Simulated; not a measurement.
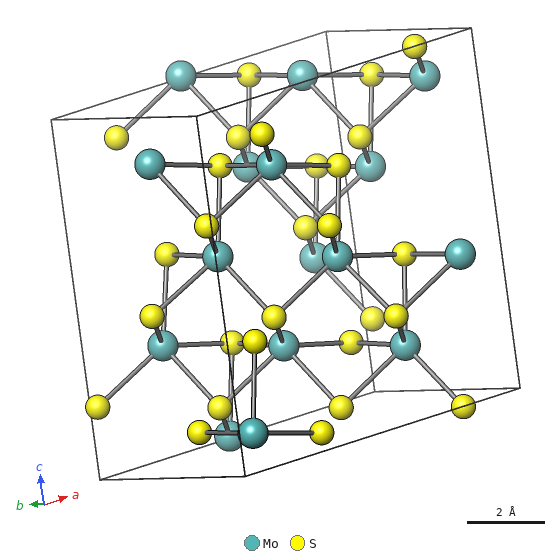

A ball-and-stick rendering, viewed from a general direction. The outline marks the supercell. The host is MoS2, in a cell of 39 sites, and the cell carries a charge of -1.

### Where does the cell differ from the host, and how?

A sulfur vacancy. Around the empty site lie three Mo at about 2.4 Å.

Setup: unnamed code, DFT PBE, scalar-relativistic, plane waves, PAW; an energy cutoff of 420 eV, a 2×2×2 k-point mesh, Gaussian smearing of 0.01 eV, collinear spins.

### Is the defect spin-polarised?

Yes, 1.0 μB in the cell.

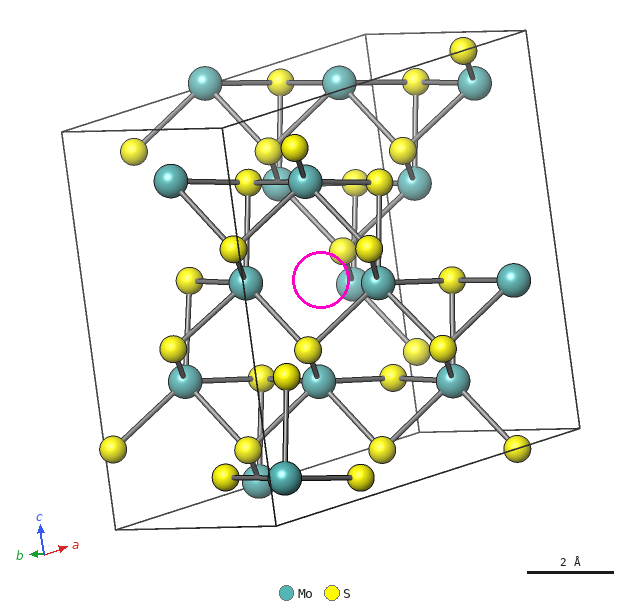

The same cell with a ring at the defect's site.

The atoms were relaxed in the host's cell with DFT PBE, scalar-relativistic, plane waves, PAW.

Timing: the PBE relaxation behind this (38 atoms in its input) took 48 s of wall time on 4 threads of Intel Xeon 6975P-C (Granite Rapids), with a peak memory of 3.4 GiB. The machine was shared, and the program was a development build.
